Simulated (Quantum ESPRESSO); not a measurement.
# BN (F-43m): modes at Γ and the response to a field

Which modes does BN (F-43m) have at the zone centre?

Program: Quantum ESPRESSO 7.5. Level of theory: DFT LDA, scalar-relativistic, plane waves, PseudoDojo norm-conserving pseudopotentials. Results are calculated unless marked as measured.

### Step 1. The structure

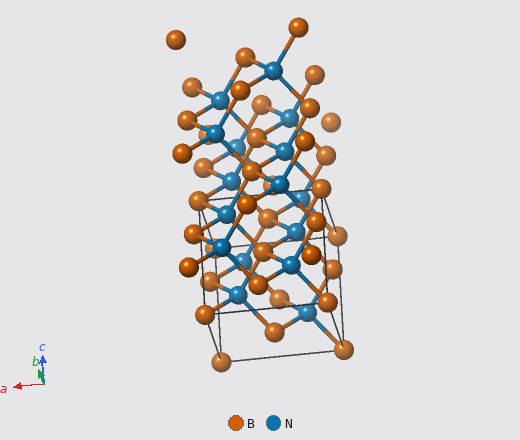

Start, viewed from a free direction; boron orange, nitrogen blue. 1×2×2 cells are drawn. This picture shows the conventional cell, with its axes. Bonds to atoms that aren't drawn are left out. Some periodic images of atoms are drawn too.

### Step 2. A probe with smearing

A cheap run with smearing and empty bands tells whether the crystal has a gap, which decides between fixed occupations and smearing later on.

probe.in

```
&control
   calculation = 'scf'
   prefix = 'x'
   outdir = './tmp'
   pseudo_dir = './pseudo'
   tprnfor = .true.
   tstress = .true.
   verbosity = 'high'
/
&system
   ibrav = 0
   nat = 2
   ntyp = 2
   ecutwfc = 92.0
   occupations = 'smearing'
   smearing = 'gaussian'
   degauss = 0.01
/
&electrons
   conv_thr = 1.0d-07
   mixing_beta = 0.7
   electron_maxstep = 100
/
ATOMIC_SPECIES
 B      10.8100  B.upf
 N      14.0070  N.upf
CELL_PARAMETERS angstrom
    -1.813001000    0.000000000    1.813001000
     0.000000000    1.813001000    1.813001000
    -1.813001000    1.813001000    0.000000000
ATOMIC_POSITIONS crystal
 B      0.000000000   0.000000000   0.000000000
 N      0.750000000   0.750000000   0.750000000
K_POINTS automatic
 8 8 8 0 0 0
```

Started as:

```bash
OMP_NUM_THREADS=1 mpirun -n 4 pw.x -nk 4 -in probe.in > probe.out
```

The program printed:

```text
[banners, grids, parts of the stress and lines that vanish by symmetry left out]
Program PWSCF v.7.5
     Message from routine setup:
     using ibrav=0 with symmetry is DISCOURAGED, use correct ibrav instead
[...]
kinetic-energy cutoff     =      92.0000  Ry
     charge density cutoff     =     368.0000  Ry
     scf convergence threshold =      1.0E-07
[...]
Exchange-correlation= SLA  PW   NOGX NOGC
                           (   1   4   0   0   0   0   0)
[...]
24 Sym. Ops. (no inversion) found
[...]
(     0          1          0      )
                  (     0          0          1      )
[...]
(  0.0000000  1.0000000  0.0000000 )
                  ( -0.0000000 -0.0000000  1.0000000 )
[...]
(     1          0         -1      )
                  (     0          0         -1      )
[...]
(  0.0000000  1.0000000  0.0000000 )
[...]
(    -1          0          1      )
                  (    -1          0          0      )
[...]
( -0.0000000 -0.0000000  1.0000000 )
                  (  0.0000000 -1.0000000 -0.0000000 )
[...]
number of k points=    29  Gaussian smearing, width (Ry)=  0.0100
[...]
End of self-consistent calculation
[...]
the Fermi energy is    14.5872 ev
!    total energy              =     -26.85054807 Ry
[...]
convergence has been achieved in   6 iterations
[...]
atom    1 type  1   force =     0.00000000    0.00000000    0.00000000
     atom    2 type  2   force =     0.00000000    0.00000000    0.00000000
[...]
Total force =     0.000000     Total SCF correction =     0.000000
[...]
total   stress  (Ry/bohr**3)                   (kbar)     P=     -139.06
[...]
XML data file, charge density, pseudopotentials, collected wavefunctions

   JOB DONE.
```

The job ended after 1.6 s (4 MPI ranks of Arm Neoverse V1, shared host).

Read from the output:

```
volume per atom   : 5.959 Å³
pressure          : -13.91 GPa
gap on the k-mesh : 4.406 eV
```

A gap of 4.4 eV opens on this mesh, so the crystal is taken as an insulator; the start stands at -14 GPa.

### Step 3. Relaxing the cell and atoms

The relaxation runs at a cutoff a fifth above that of the response, since stress converges more slowly with the basis than frequencies do. Forces and stress are brought to rest with tight thresholds.

relax.in

```
&control
   calculation = 'vc-relax'
   prefix = 'x'
   outdir = './tmp'
   pseudo_dir = './pseudo'
   tprnfor = .true.
   tstress = .true.
   forc_conv_thr = 2.0d-05
   etot_conv_thr = 1.0d-07
   nstep = 40
/
&system
   ibrav = 0
   nat = 2
   ntyp = 2
   ecutwfc = 110
   occupations = 'fixed'
   nbnd = 6
/
&electrons
   conv_thr = 1.0d-11
   mixing_beta = 0.7
   electron_maxstep = 100
/
&ions
/
&cell
   press_conv_thr = 0.2
/
ATOMIC_SPECIES
 B      10.8100  B.upf
 N      14.0070  N.upf
CELL_PARAMETERS angstrom
    -1.813001000    0.000000000    1.813001000
     0.000000000    1.813001000    1.813001000
    -1.813001000    1.813001000    0.000000000
ATOMIC_POSITIONS crystal
 B      0.000000000   0.000000000   0.000000000
 N      0.750000000   0.750000000   0.750000000
K_POINTS automatic
 10 10 10 0 0 0
```

Started as:

```bash
OMP_NUM_THREADS=1 mpirun -n 4 pw.x -nk 4 -in relax.in > relax.out
```

The program printed:

```text
[banners, grids, parts of the stress and lines that vanish by symmetry left out]
[banner, memory and clock lines left out]
Program PWSCF v.7.5

[...]
kinetic-energy cutoff     =     110.0000  Ry
     charge density cutoff     =     440.0000  Ry
     scf convergence threshold =      1.0E-11
[...]
energy convergence thresh.=      1.0E-07
     force convergence thresh. =      2.0E-05
     press convergence thresh. =      2.0E-01
     Exchange-correlation= SLA  PW   NOGX NOGC
                           (   1   4   0   0   0   0   0)
[...]
24 Sym. Ops. (no inversion) found
[...]
number of k points=    47
[...]
c_bands:  1 eigenvalues not converged
[...]
End of self-consistent calculation
[...]
highest occupied, lowest unoccupied level (ev):    10.7637   15.1703
!    total energy              =     -26.85058789 Ry
[...]
convergence has been achieved in  14 iterations
[...]
atom    1 type  1   force =    -0.00000000   -0.00000000    0.00000000
     atom    2 type  2   force =    -0.00000000   -0.00000000    0.00000000
     Total force =     0.000000     Total SCF correction =     0.000000
[...]
total   stress  (Ry/bohr**3)                   (kbar)     P=     -138.85
[...]
number of bfgs steps    =   0
[...]
CELL_PARAMETERS (angstrom)
[...]
ATOMIC_POSITIONS (crystal)
B                0.0000000000        0.0000000000       -0.0000000000
N                0.7500000000        0.7500000000        0.7500000000
[...]
New effective cutoffs (rho, wfc):  461.26  115.36
[...]
End of self-consistent calculation
[...]
highest occupied, lowest unoccupied level (ev):    11.9333   16.4367
!    total energy              =     -26.85072627 Ry
[...]
convergence has been achieved in   9 iterations
[...]
atom    1 type  1   force =     0.00000000    0.00000000   -0.00000000
     atom    2 type  2   force =    -0.00000000   -0.00000000    0.00000000
     Total force =     0.000000     Total SCF correction =     0.000000
[...]
total   stress  (Ry/bohr**3)                   (kbar)     P=      147.34
[...]
number of bfgs steps    =   1
[...]
CELL_PARAMETERS (angstrom)
[...]
ATOMIC_POSITIONS (crystal)
B               -0.0000000000        0.0000000000       -0.0000000000
N                0.7500000000        0.7500000000        0.7500000000
[...]
ATOMIC_POSITIONS (crystal)
[...]
New effective cutoffs (rho, wfc):  450.74  112.73
[...]
End of self-consistent calculation
[...]
highest occupied, lowest unoccupied level (ev):    11.3591   15.8161
!    total energy              =     -26.85200999 Ry
[...]
convergence has been achieved in   6 iterations
[...]
atom    1 type  1   force =    -0.00000000    0.00000000   -0.00000000
     atom    2 type  2   force =    -0.00000000    0.00000000    0.00000000
     Total force =     0.000000     Total SCF correction =     0.000000
[...]
total   stress  (Ry/bohr**3)                   (kbar)     P=       -0.30
[...]
number of bfgs steps    =   3
[...]
small trust_radius: resetting bfgs history
[...]
CELL_PARAMETERS (angstrom)
[...]
ATOMIC_POSITIONS (crystal)
[...]
New effective cutoffs (rho, wfc):  450.78  112.74
[...]
End of self-consistent calculation
[...]
highest occupied, lowest unoccupied level (ev):    11.3616   15.8188
!    total energy              =     -26.85200999 Ry
[...]
convergence has been achieved in   6 iterations
[...]
atom    1 type  1   force =     0.00000000   -0.00000000    0.00000000
     atom    2 type  2   force =    -0.00000000    0.00000000   -0.00000000
     Total force =     0.000000     Total SCF correction =     0.000000
[...]
total   stress  (Ry/bohr**3)                   (kbar)     P=        0.31
[...]
number of bfgs steps    =   4
[...]
resetting bfgs history
     Message from routine bfgs:
[...]
CELL_PARAMETERS (angstrom)
[...]
ATOMIC_POSITIONS (crystal)
[...]
New effective cutoffs (rho, wfc):  450.78  112.74
[...]
End of self-consistent calculation
[...]
highest occupied, lowest unoccupied level (ev):    11.3616   15.8188
!    total energy              =     -26.85200999 Ry
[...]
convergence has been achieved in   1 iterations
[...]
atom    1 type  1   force =     0.00000000    0.00000000    0.00000000
     atom    2 type  2   force =    -0.00000000   -0.00000000    0.00000000
     Total force =     0.000000     Total SCF correction =     0.000000
[...]
total   stress  (Ry/bohr**3)                   (kbar)     P=        0.31
[...]
Message from routine bfgs:
[...]
bfgs failed after   6 scf cycles and   4 bfgs steps, convergence not achieved
[...]
End of BFGS Geometry Optimization
     Final enthalpy           =     -26.8520099898 Ry
     File ./tmp/x.bfgs deleted, as requested
[...]
CELL_PARAMETERS (angstrom)
[...]
ATOMIC_POSITIONS (crystal)
B               -0.0000000000        0.0000000000        0.0000000000
N                0.7500000000        0.7500000000        0.7500000000
[...]
XML data file, charge density, pseudopotentials, collected wavefunctions
```

Elapsed: 14 s, on 4 MPI ranks.

The run stopped without converging: the BFGS search stopped short of its thresholds.

Forces and stress had fallen to the noise beside the minimum, so the last cell was taken on.

Over 6 steps the volume went from 5.959 to 5.742 Å³ an atom and the energy fell by 9.67 meV an atom.

### Step 4. Self-consistent run for the response

The response is built on this ground state, so it is converged far tighter than an energy would need. With a gap, occupations are fixed, which also allows the response to an electric field.

scf.in

```
&control
   calculation = 'scf'
   prefix = 'x'
   outdir = './tmp'
   pseudo_dir = './pseudo'
   tprnfor = .true.
   tstress = .true.
/
&system
   ibrav = 0
   nat = 2
   ntyp = 2
   ecutwfc = 92.0
   occupations = 'fixed'
   nbnd = 6
/
&electrons
   conv_thr = 1.0d-12
   mixing_beta = 0.7
   electron_maxstep = 100
/
ATOMIC_SPECIES
 B      10.8100  B.upf
 N      14.0070  N.upf
CELL_PARAMETERS angstrom
    -1.790680992    0.000000000    1.790680992
     0.000000000    1.790680992    1.790680992
    -1.790680992    1.790680992    0.000000000
ATOMIC_POSITIONS crystal
 B      0.000000000   0.000000000   0.000000000
 N      0.750000000   0.750000000   0.750000000
K_POINTS automatic
 12 12 12 0 0 0
```

Started as:

```bash
OMP_NUM_THREADS=1 mpirun -n 4 pw.x -nk 4 -in scf.in > scf.out
```

The program printed:

```text
[banners, grids, parts of the stress and lines that vanish by symmetry left out]
[banner, memory and clock lines left out]
Program PWSCF v.7.5

[...]
kinetic-energy cutoff     =      92.0000  Ry
     charge density cutoff     =     368.0000  Ry
     scf convergence threshold =      1.0E-12
[...]
Exchange-correlation= SLA  PW   NOGX NOGC
                           (   1   4   0   0   0   0   0)
[...]
24 Sym. Ops. (no inversion) found
[...]
number of k points=    72
[...]
c_bands:  1 eigenvalues not converged
[...]
c_bands:  1 eigenvalues not converged
[...]
End of self-consistent calculation
[...]
highest occupied, lowest unoccupied level (ev):    11.3616   15.8188
!    total energy              =     -26.85198683 Ry
[...]
convergence has been achieved in  14 iterations
[...]
atom    1 type  1   force =     0.00000000    0.00000000    0.00000000
     atom    2 type  2   force =     0.00000000   -0.00000000   -0.00000000
     Total force =     0.000000     Total SCF correction =     0.000000
[...]
total   stress  (Ry/bohr**3)                   (kbar)     P=        0.28
[...]
XML data file, charge density, pseudopotentials, collected wavefunctions
```

Wall time 4 s (4 MPI ranks); 16 s of CPU time.

This step gave:

| Property | Result |
| --- | --- |
| volume per atom | 5.742 Å³ |
| pressure | 0.02800 GPa |
| gap on the k-mesh | 4.457 eV |

The cell stands at 0.028 GPa, close enough for phonons.

[end of part 1 of 2]

[Host names and launcher messages were left out of these logs when they were recorded.]

[Logs are printed without paths, hosts, clocks, repeated set-up lines and the standing remarks that a program may print on its own settings, such as how far it seeks lower states.]

[Hosts, paths, dates, database ids (printed as entryN), source tags and the programs' standing remarks are cut or masked in the printed files.]
